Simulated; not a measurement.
# Be (P6_3/mmc, 2 atoms in the cell): free strain along c against strain, fitted and tested on a withheld row

System: Be (P6_3/mmc, 2 atoms in the cell), 2 Be in the cell. From the study “Be (P6_3/mmc, 2 atoms in the cell): modes against biaxial strain in the (0001) plane, that of a and b”.

Method: DFT PBEsol, scalar-relativistic, plane waves, PAW; PAW set soft_1. Settings shared by all rows: cutoff 420 eV. The PAW files were made for PBE; the program adapts parts of them to the functional of the run, but their partial waves stay those of PBE, an approximation that was not tested in this session. Only the zone centre was solved, so an instability at another wavevector cannot show here.

Stress is positive in compression; energies are extrapolated to zero smearing, and E0 is that at rest; the edges not held and the atoms are relaxed in each cell; all runs use 24×24×12 k points and Methfessel-Paxton smearing of 0.2 eV.

The table, with one value held back:

```csv
strain (%),free strain along c (%)
-4,0.2083
-3,0.1626
-2,?
-1,0.0601
0,0.0000
1,-0.0767
2,-0.1683
3,-0.2835
4,-0.4228
```

Fit the rows given and predict the free strain along c at strain = -2 %.

**Law.** A free edge answers a strain in proportion at first, so a cubic holds the ratio and its change. In symbols, y = c0 + c1 x + c2 x² + c3 x³, both in %, with free strain along c in %.

**Fit.** Least squares on 8 rows gives c0 = -8.6391e-4, c1 = -0.068018, c2 = -0.006641 and c3 = -6.8242e-4.

```csv
strain (%),computed,fit,computed − fit
-4,0.2083,0.20863,-0.00033
-3,0.1626,0.16185,0.00075
-1,0.0601,0.06120,-0.00110
0,0.0000,-0.00086,0.00086
1,-0.0767,-0.07621,-0.00049
2,-0.1683,-0.16892,0.00062
3,-0.2835,-0.28311,-0.00039
4,-0.4228,-0.42287,0.00007
```

At zero strain the ratio is −c1 = 0.068, the biaxial relaxation ratio of this plane.

**Prediction.** At strain = -2 % the law predicts 0.11407 %. The computed value is 0.1102 %, 0.00387 below the prediction (3.4 % of it). The row lies between fitted rows, so this is an interpolation. The miss is 5.9 times the rms residual of the fit, 0.00065.

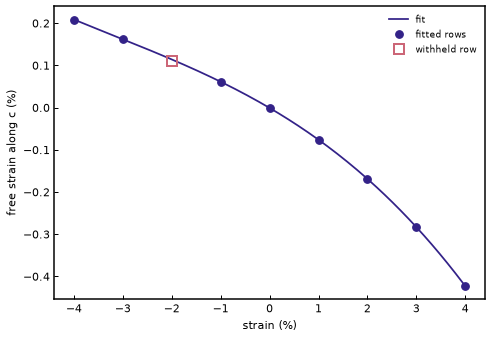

The rows, the fitted law and the withheld row.

Wall times in the study that this comes from, which may hold more runs than are used here (PBEsol, Be, 2 atoms, cutoff 420 eV), all on 4 threads of Arm Neoverse V1, shared host:

| run | k-mesh | runs | wall time |
| --- | --- | --- | --- |
| cell relaxation | 21×21×12 | 1 | 4.5 s |
| cell relaxation | 24×24×12 | 9 | 3.6 to 3.9 s each |
| DFPT phonons | 24×24×12 | 9 | 6 to 6.7 s each |

[Logs are printed without paths, hosts, clocks, repeated set-up lines and the standing remarks that a program may print on its own settings, such as how far it seeks lower states.]

[Hosts, paths, dates, database ids (printed as entryN), source tags and the programs' standing remarks are cut or masked in the printed files.]
